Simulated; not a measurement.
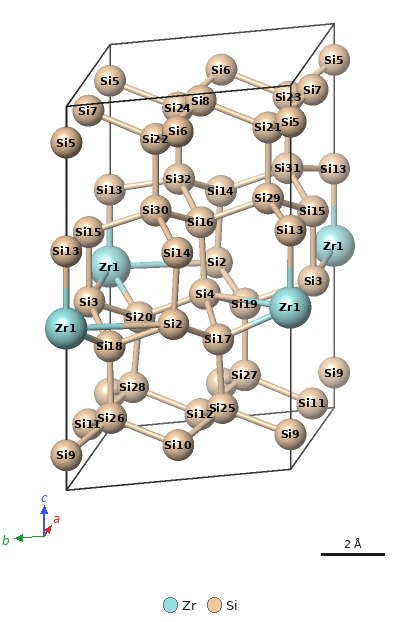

*The structure (ball-and-stick view of the cell of the calculation, seen at an oblique angle; atoms are numbered from 1 in the order of the input). An atom can appear more than once, as a periodic image.*

Single-point calculation, with input and output: ZrSi$_{31}$

ZrSi$_{31}$ (defect cell, 32 atoms in the cell), computed with DFT PBE, scalar-relativistic, plane waves, PAW, spin-polarised.

The structure derives from an entry of the Crystallography Open Database. Figures and captions count atoms from 1; the log counts them from 0 in places.

**Input file**
```yaml
crystal:
  lattice:
    - [7.5896, 0.0, 0.0]
    - [-3.7948, 6.572786, 0.0]
    - [0.0, 0.0, 12.7099]
  atoms:
    - { symbol: Zr, position: [0.0047903541, 0.002598465, 0.4210730109] }
    - { symbol: Si, position: [-0.0012460509, 0.5231927507, 0.4069151762] }
    - { symbol: Si, position: [0.5259446756, 0.0002631683, 0.4068603849] }
    - { symbol: Si, position: [0.4759529888, 0.4753206037, 0.4066934429] }
    - { symbol: Si, position: [-4.41395e-05, 0.0001502734, 0.9057656102] }
    - { symbol: Si, position: [-6.91921e-05, 0.5033880115, 0.90767254] }
    - { symbol: Si, position: [0.5024330012, -0.0002063765, 0.907959897] }
    - { symbol: Si, position: [0.4971748295, 0.4975848489, 0.9075167731] }
    - { symbol: Si, position: [3.23855e-05, 0.0005309352, 0.0911457629] }
    - { symbol: Si, position: [-0.0007768569, 0.5010387779, 0.0906154241] }
    - { symbol: Si, position: [0.5007682404, 0.0009691709, 0.0909692025] }
    - { symbol: Si, position: [0.5006829639, 0.5001459394, 0.0905524728] }
    - { symbol: Si, position: [-0.0018872645, 0.0005239403, 0.6225652254] }
    - { symbol: Si, position: [0.0012150491, 0.5058009362, 0.5915391127] }
    - { symbol: Si, position: [0.5028816459, -0.0015151263, 0.5914473367] }
    - { symbol: Si, position: [0.4934572584, 0.4960441564, 0.5913685132] }
    - { symbol: Si, position: [0.1524181758, 0.3526263899, 0.3332316374] }
    - { symbol: Si, position: [0.2007503216, 0.8467803312, 0.3343119278] }
    - { symbol: Si, position: [0.6662209869, 0.3327277171, 0.3425899267] }
    - { symbol: Si, position: [0.6522793692, 0.8012645019, 0.3347137358] }
    - { symbol: Si, position: [0.3369209345, 0.165467308, 0.8454257469] }
    - { symbol: Si, position: [0.3331130157, 0.6668657159, 0.8436468422] }
    - { symbol: Si, position: [0.8343143166, 0.1718193353, 0.8458622746] }
    - { symbol: Si, position: [0.8283246622, 0.6633514425, 0.8450724931] }
    - { symbol: Si, position: [0.1675745119, 0.3366284899, 0.1510088632] }
    - { symbol: Si, position: [0.1686208287, 0.8335802909, 0.1520770839] }
    - { symbol: Si, position: [0.6667358455, 0.3336625044, 0.1558104756] }
    - { symbol: Si, position: [0.6648414359, 0.832197681, 0.1521869836] }
    - { symbol: Si, position: [0.3407012774, 0.1670281889, 0.6601166674] }
    - { symbol: Si, position: [0.3327866164, 0.6669764412, 0.657131989] }
    - { symbol: Si, position: [0.8313861254, 0.1757530906, 0.6607652157] }
    - { symbol: Si, position: [0.8241692455, 0.6579842763, 0.6598533006] }
magnetization:
  spin_polarized: true
basis:
  ecutwfc: 420
  fft_grid_basis: typed
kpoints:
  mp_grid: { grid: [3, 3, 1] }
hamiltonian:
  xc: pbe
  pseudopotentials: { kind: paw }
scf:
  occupations: { method: gaussian, width: 0.05 }
  n_extra_bands: 12
output:
  forces: true
  stress: false
  eigenvalues: true
  bader: false
  write_density: false
  volumetric_format: npy
  populations: true
  band_densities: [{ e_range: [-0.8, -0.19] }, { e_range: [0.19, 0.8] }]
  dos:
    e_range: [-30, 8]
    de: 0.02
    method: { smearing: { sigma: 0.03, scheme: gaussian } }
    projected: { site_lists: { Si: [Si], Zr: [Zr] } }
checkpoint:
  read: start.run
  write: ck
  compress: false
  write_wavefunctions: false
  write_every: 100000
```

Command:
```bash
dft run input.yaml --threads 4 --pin off --max-ram 10240MiB --backend cpu --events-out ev --progress --plain --runs-dir out
```

**The program's output**
```
Warning: checkpoint.read: spin seed differs: saved 240772ebd8e9…, current f8881658cbcc…; the loaded state replaces the seed-built initial guess (but the starting_ns of a DFT+U solve that opens without the state's occupation matrices), so the run may converge into the producing seed's basin, or, where the symmetry group that follows from this deck's starting moments and starting_ns does not hold the saved magnetisation, lose that magnetisation at its first build. Where atoms have moved since the state was saved, this difference can also decide whether moments are moved with them. A self-consistent run of this deck without the state starts from its starting moments and, under a DFT+U term, its starting_ns
scf.n_extra_bands = 12 over 68 filled bands (N_el = 136.0): the run solves 80 bands
Engine: dft, x86_64-unknown-linux-gnu
Pseudopotentials: kind: paw
Pseudopotential: Zr, paw, valence charge 12, recommended cutoff 420 eV (normal), Zr.paw
Pseudopotential: Si, paw, valence charge 4, recommended cutoff 420 eV (normal), Si.paw
Functional definition: PBE
  parameter kappa = 0.804
  parameter beta = 0.06672455060314922
  exchange = pbe_x(kappa = kappa, mu = beta*pi^2/3)
  correlation = pbe_c(beta = beta)
Crystal: 32 atoms, lattice volume = 634.031 Å³
Basis set: ecut = 420 eV, 12427 PW (Γ), exchange–correlation on 108×108×180 points (8 copies of the dense FFT grid, shifted against one another)
Bands: 80, of which v1, the nominal top of the filled ones, is band 68 counted from 1 (67 counted from 0)
Symmetry: 1 space group operations
Space group: P1 (ITA 1), of the structure as read, at distance tolerance 8.6e-5 Å
k-points: 5 of 9 (time reversal used)
Non-local potential: Zr, projectors of the file, l = 0: 3, l = 1: 2, l = 2: 2, l = 3: 2
Non-local potential: Si, projectors of the file, l = 0: 2, l = 1: 2, l = 2: 2
PAW form: soft (Blöchl's): semilocal exchange-correlation on the pseudo side does not see the compensation charge
PAW one-centre angular grid: Zr, 590 points (default); XC on 64 Gauss nodes
PAW one-centre angular grid: Si, 110 points (default); XC on 64 Gauss nodes
Initial density: read from a saved state, or passed on in memory by an earlier SCF of this step, an earlier step, the calling program or the single point that the run made first
Stability of the state it starts from, as read at its close in the collinear treatment: not read negative (Ritz values of 1 − χ₀K, real part plus size of imaginary part, from 0.90 to 0.95, by its mixing steps under no symmetry); its run was given moments
Initial wavefunctions: pseudopotential atomic-orbital guess
Functional: x = pbe(κ = 0.804, μ = 0.2195149727645171), c = pbe(β = 0.06672455060314922)
iter 1 solved again at ethr=2.76e-7 eV; its pass at ethr=3.10e-3 eV (dr2=3.76e-4 eV) is discarded
SCF iter   1: F=—  HF=-23890.700162 eV  |F-HF|=—  |Δ(HF+E_count)|=         —  Δρ=5.46e-7 (↑5.46e-7 ↓5.46e-7)  dr2=1.95e-8  dr2_m=5.68e-13  M=-0.000 μB ∫|m|=0.000 μB  β_m=0.30  ethr=2.76e-7  ⟨swp⟩=4.0  Hψ=6544  notcnv=0
eigensolver tolerance schedule: the retry pair's looser diagonalisation over-reported the residual by 19218.68 of it (diagonalisation noise at an unbounded share of the residual, at the tolerance the schedule requests for it); recorded, not acted on — ethr = c·dr2/N_el stays at c = 1.0e-1
preconditioner: auto → Resta (q_TF=auto, 2.111 Å⁻¹)  ε∞=7.4  [insulator: Δε(μ)=0.398 eV  Ē_g=6.577 eV  σ=0.050 eV  W_gap=1.00  n_scr=98 (ndim 8)  ℏωp=16.7 eV  f_vac=0.000  D(μ)=0.00/eV (n_scr^D=0)  ε∞_Penn≈7.4]
spin=Collinear: Resta preconditioning applied to the charge; magnetization (m = ρ↑ − ρ↓) channel mixes plain (no charge-response kernel on spin).
SCF iter   2: F=—  HF=-23890.700094 eV  |F-HF|=—  |Δ(HF+E_count)|=   6.80e-5  Δρ=2.71e-7 (↑2.70e-7 ↓2.71e-7)  dr2=3.17e-9  dr2_m=3.43e-13  M=-0.000 μB ∫|m|=0.000 μB  β_m=0.36  ethr=1.44e-11  ⟨swp⟩=10.6  Hψ=3636  notcnv=0
SCF iter   3: F=-23890.700094 eV  HF=-23890.700094 eV  |F-HF|=1.83e-9  |Δ(HF+E_count)|=   1.38e-9  Δρ=2.00e-7 (↑2.00e-7 ↓2.00e-7)  dr2=1.73e-9  dr2_m=1.79e-13  M=-0.000 μB ∫|m|=0.000 μB  ethr=2.33e-12  ⟨swp⟩=1.0  Hψ=1640  notcnv=0
SCF 1 converged in 3 iterations: F = -23890.700094 eV  dr2 = 1.73e-9
  greatest PAW one-centre occupation: 0.996 electrons in one spin orbital (limit 2), on the Zr atom at site 0 (counted from 0), in its partial waves of l = 0
NSCF: frozen V_eff on 1 k-points
SCF converged after 3 iterations
Magnetization: -0.0000 μB (68.0000 up, 68.0000 down)
Absolute magnetization: 0.0000 μB (∫|ρ↑−ρ↓|, with the PAW one-centre terms)
Spin contamination: 0.0000 ħ² per cell (⟨S²⟩ above its minimum at these occupations)
Per-site moments (μB) at R_I (Å): [(-3.090732249651634e-8, 1.0565527294997588), (5.125623431760636e-8, 0.9605800923879214), (5.196376014734474e-8, 0.960659552443151), (4.908029769610586e-8, 0.961836116379385), (-9.18133304879558e-9, 0.9668766117774338), (-2.7074427481440813e-10, 0.9555989305733464), (-2.122552356588218e-9, 0.9559172357088049), (-6.420698192099414e-10, 0.9556643991361556), (7.74914694796123e-9, 0.9634996349142232), (2.1795599969965306e-9, 0.9561767102634959), (2.7775604067256383e-9, 0.9558433820596004), (2.3570340959496565e-9, 0.9565371830507657), (3.947228554151994e-9, 0.9486140631177999), (-1.530919226663434e-8, 0.9625915347428164), (-1.7336359534551438e-8, 0.9626202966263014), (-1.379172085462574e-8, 0.9628212900702826), (1.4506050738641076e-8, 0.9590914159157845), (1.232895635538724e-8, 0.9594319394201808), (-2.0660607131611552e-8, 0.9655753274286285), (1.0689289470851982e-8, 0.9606685593917832), (7.504639453536343e-9, 0.9559172357088049), (5.608484821702659e-9, 0.9636208273978281), (8.735227163729094e-9, 0.9555989305733464), (4.860967498523161e-9, 0.9556643991361556), (9.547639564227469e-9, 0.9561767102634959), (4.0640774809150225e-9, 0.9558433820596004), (4.055584228943656e-9, 0.9639574786811417), (8.763999459273319e-9, 0.9565371830507657), (1.7989539302147008e-8, 0.9496052817403399), (3.925946623812805e-9, 0.9626202966263014), (1.600044670956749e-8, 0.9486140631177999), (1.2107031209874964e-8, 0.9491087081675061)]
Free energy (F): -23890.700094 eV
Harris-Foulkes:  -23890.700094 eV  (|F-HF|=1.83e-9)
Internal energy: -23890.700094 eV  (E = F + TS)
E sigma→0 (E₀):  -23890.700094 eV
Fermi energy:    6.806488 eV
--- Per-component energies (eV) ---
  E_band       = 11.403950
  E_kinetic    = 1599.745625
  E_local      = -1970.706385  (includes V_loc(G=0)·N_el)
  E_nonlocal   = 893.078940
  E_hartree    = 647.988465
  E_xc         = -1878.362309
  E_vxc        = -1647.585705  (∫ρ·V_xc dr)
  E_paw        = -18852.561385  (= ΣΔE_a)
  E_vpaw       = -159.105973  (= ΣTr[D̂ρ^β])
  E_aug_tail   = 0.000209  (compensation charges beyond the density's cutoff)
  E_ewald      = -4329.883253
  E_smearing   = -0.000000  (= −TS)
  E_closure    = 0.000000  (closes the sum)
  Σ components = -23890.700094   (vs F -23890.700094, Δ=0.00e0)
--- Forces (eV/Å), atoms counted from 1 ---
  atom   1  Zr    -0.00545413     0.00048426    -0.02195055
  atom   2  Si    -0.01066524     0.00369730     0.00213404
  atom   3  Si     0.00176687     0.00451517    -0.00086663
  atom   4  Si     0.00394906    -0.00554264    -0.00258492
  atom   5  Si    -0.00174337    -0.00179800    -0.00123691
  atom   6  Si    -0.00123863     0.00035762    -0.00382431
  atom   7  Si     0.00213623     0.00431597    -0.00629253
  atom   8  Si     0.00066099    -0.00165291    -0.00348577
  atom   9  Si     0.00483697    -0.00079804     0.00467706
  atom  10  Si     0.00195745    -0.00369211    -0.00118136
  atom  11  Si     0.00480957     0.00410405    -0.00267533
  atom  12  Si     0.00189019    -0.00347458     0.00006131
  atom  13  Si     0.00134897    -0.00005273     0.00135939
  atom  14  Si     0.00474747    -0.01034096     0.00256550
  atom  15  Si    -0.00696194     0.00944017     0.00237797
  atom  16  Si     0.00888687     0.00620231     0.00577825
  atom  17  Si    -0.00742539    -0.01377100     0.00295565
  atom  18  Si    -0.00636711     0.01394483    -0.00246872
  atom  19  Si     0.00125398     0.00427701     0.00885015
  atom  20  Si     0.00605777    -0.00018669    -0.00063954
  atom  21  Si    -0.00480811     0.00542677     0.00113237
  atom  22  Si     0.00268876    -0.00550089     0.00156565
  atom  23  Si     0.00226350    -0.00099014    -0.00112217
  atom  24  Si    -0.00223517     0.00420805    -0.00060908
  atom  25  Si    -0.00190114    -0.00280821     0.01045400
  atom  26  Si    -0.01228510    -0.00451278     0.00166831
  atom  27  Si    -0.00301320     0.00222357     0.00099949
  atom  28  Si     0.00219619     0.00096106     0.00416921
  atom  29  Si     0.01733960    -0.00299254     0.00086025
  atom  30  Si     0.00599922    -0.00278733    -0.00694848
  atom  31  Si    -0.00477992     0.00565506     0.00067248
  atom  32  Si    -0.00591133    -0.00891154     0.00361250
  max |Σ_I F_I| component: 7.25e-6 eV/Å
--- Band table (eV; the first three rows and the last of 10) ---
  k-point 0 ↑: bands = ["-41.8174", "-19.9854", "-19.9724", "-19.8578", "-5.3927", "-4.6721", "-4.4884", "-3.1622", "-3.1528", "-3.1522", "-2.9380", "-2.6343", "-2.6332", "-2.6082", "-2.5007", "-2.4984", "-1.8804", "-1.3934", "-1.3898", "-1.2447", "-1.0467", "-1.0405", "-0.9670", "-0.5481", "-0.5440", "-0.3215", "-0.0393", "0.2860", "0.2878", "0.3160", "0.6087", "0.6177", "2.1773", "2.4435", "2.5088", "2.5110", "2.8215", "3.0573", "3.0622", "3.1053", "3.8053", "3.9130", "3.9142", "3.9901", "4.3198", "4.3243", "4.3758", "4.3814", "4.4467", "4.5772", "4.7725", "4.7830", "4.7941", "4.9713", "4.9749", "5.3941", "5.3995", "5.4808", "5.5972", "5.6421", "5.6535", "5.8123", "5.8184", "6.1062", "6.1296", "6.3177", "6.6003", "6.6080", "7.0064", "7.0093", "7.3312", "7.3985", "7.4062", "7.6054", "7.7229", "7.7251", "7.8022", "8.1385", "8.1691", "8.1784"]
  k-point 1 ↑: bands = ["-41.8174", "-19.9854", "-19.9724", "-19.8578", "-5.0672", "-4.3487", "-4.2372", "-4.0675", "-3.4320", "-3.3583", "-3.3031", "-3.1076", "-2.7896", "-2.6791", "-2.6309", "-2.5610", "-2.0697", "-1.6569", "-1.1751", "-1.0769", "-1.0019", "-0.6827", "-0.4526", "-0.1044", "-0.0663", "0.1093", "0.4040", "0.6560", "0.9155", "1.1551", "1.1865", "1.9402", "2.1625", "2.3043", "2.3701", "2.3985", "2.6080", "2.8192", "2.8750", "3.0101", "3.1491", "3.3959", "3.5384", "3.5762", "3.7132", "3.9597", "3.9947", "4.0678", "4.1021", "4.1730", "4.2461", "4.2709", "4.3946", "4.4620", "4.6230", "4.6731", "4.6997", "4.7898", "4.8097", "5.0203", "5.1051", "5.3758", "5.5892", "5.6001", "6.0331", "6.1228", "6.2713", "6.4742", "7.3866", "7.7117", "7.8398", "7.9584", "8.0804", "8.1550", "8.3300", "8.4727", "8.5004", "8.6604", "8.7143", "8.8785"]
  k-point 2 ↑: bands = ["-41.8174", "-19.9854", "-19.9724", "-19.8578", "-5.0670", "-4.3486", "-4.2359", "-4.0690", "-3.4322", "-3.3598", "-3.3033", "-3.1073", "-2.7909", "-2.6795", "-2.6292", "-2.5596", "-2.0699", "-1.6598", "-1.1734", "-1.0772", "-0.9987", "-0.6856", "-0.4514", "-0.1044", "-0.0663", "0.1122", "0.4099", "0.6557", "0.9141", "1.1556", "1.1867", "1.9393", "2.1614", "2.3012", "2.3702", "2.3994", "2.6063", "2.8182", "2.8721", "3.0071", "3.1500", "3.3960", "3.5349", "3.5778", "3.7178", "3.9599", "3.9977", "4.0651", "4.0993", "4.1737", "4.2444", "4.2726", "4.3950", "4.4635", "4.6290", "4.6700", "4.7024", "4.7886", "4.8131", "5.0124", "5.1058", "5.3761", "5.5886", "5.5990", "6.0047", "6.1247", "6.2541", "6.4957", "7.4029", "7.7165", "7.8384", "7.9684", "8.0794", "8.1593", "8.3333", "8.4787", "8.5001", "8.6584", "8.7211", "8.8712"]
  k-point 4 ↓: bands = ["-41.8174", "-19.9854", "-19.9724", "-19.8578", "-5.0672", "-4.3487", "-4.2368", "-4.0684", "-3.4321", "-3.3587", "-3.3030", "-3.1068", "-2.7906", "-2.6797", "-2.6280", "-2.5614", "-2.0697", "-1.6565", "-1.1762", "-1.0788", "-1.0032", "-0.6818", "-0.4509", "-0.1045", "-0.0676", "0.1115", "0.4016", "0.6563", "0.9155", "1.1550", "1.1891", "1.9409", "2.1636", "2.3047", "2.3696", "2.3982", "2.6093", "2.8194", "2.8762", "3.0104", "3.1514", "3.3973", "3.5376", "3.5769", "3.7119", "3.9593", "3.9937", "4.0649", "4.0979", "4.1711", "4.2482", "4.2697", "4.3929", "4.4654", "4.6215", "4.6691", "4.6978", "4.7864", "4.8120", "5.0261", "5.1041", "5.3746", "5.5919", "5.5959", "6.0233", "6.1216", "6.2632", "6.4989", "7.3812", "7.7097", "7.8470", "7.9665", "8.0817", "8.1575", "8.3285", "8.4700", "8.4988", "8.6669", "8.7229", "8.8665"]
--- Löwdin populations: 32 sites ---
  site symbol       q [e]    m [muB]
     0     Zr     11.3577    -0.0000
     1     Si      3.9574     0.0000
     2     Si      3.9584     0.0000
     3     Si      3.9606     0.0000
     4     Si      3.9720    -0.0000
     5     Si      3.9526    -0.0000
     6     Si      3.9526    -0.0000
     7     Si      3.9526    -0.0000
     8     Si      3.9467     0.0000
     9     Si      3.9511    -0.0000
    10     Si      3.9512    -0.0000
    11     Si      3.9512     0.0000
    12     Si      4.1581    -0.0000
    13     Si      3.9550    -0.0000
    14     Si      3.9550    -0.0000
    15     Si      3.9546    -0.0000
    16     Si      4.1373    -0.0000
    17     Si      4.1372    -0.0000
    18     Si      3.9467    -0.0000
    19     Si      4.1365    -0.0000
    20     Si      3.9596     0.0000
    21     Si      3.9635     0.0000
    22     Si      3.9598     0.0000
    23     Si      3.9598     0.0000
    24     Si      3.9467     0.0000
    25     Si      3.9469     0.0000
    26     Si      3.9658    -0.0000
    27     Si      3.9466     0.0000
    28     Si      3.9660     0.0000
    29     Si      3.9603     0.0000
    30     Si      3.9648     0.0000
    31     Si      3.9652     0.0000
  spilling = 0.009193 (of n_electrons = 136.000000)
--- Band densities, each state counted as filled ---
  window                                       electrons  max residual (eV)  cut levels
  e_range: [-0.8, -0.19]             3.444444 + 3.444444             2.6e-6           0
  e_range: [0.19, 0.8]               1.333333 + 1.333333             1.1e-4           0
```

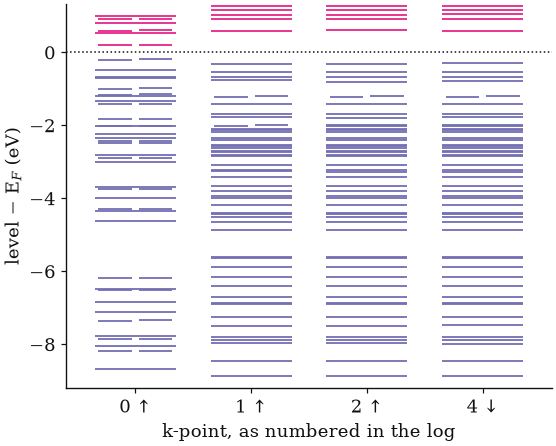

*Kohn–Sham levels near the Fermi level (dotted) at the few k-points that the log prints; levels within 0.02 eV of each other stand side by side.*

Among these points the highest filled and lowest empty levels are 0.40 eV apart, which is the gap on the mesh.

**Summary**

- outcome: converged
- electrons treated: 136
- free energy: −23890.7001 eV
- Fermi energy: 6.806 eV
- gap on the k-point mesh: 0.40 eV
- net moment of the cell: 0.00 μB
- integrated absolute moment: 0.00 μB
- largest force (length of the vector): 0.023 eV/Å
- hardware: 4 threads of Intel Xeon (Granite Rapids), 16 GiB of memory available, shared host
- wall time: 43 s (CPU time 2.8 min)
- peak memory: 1.6 GiB
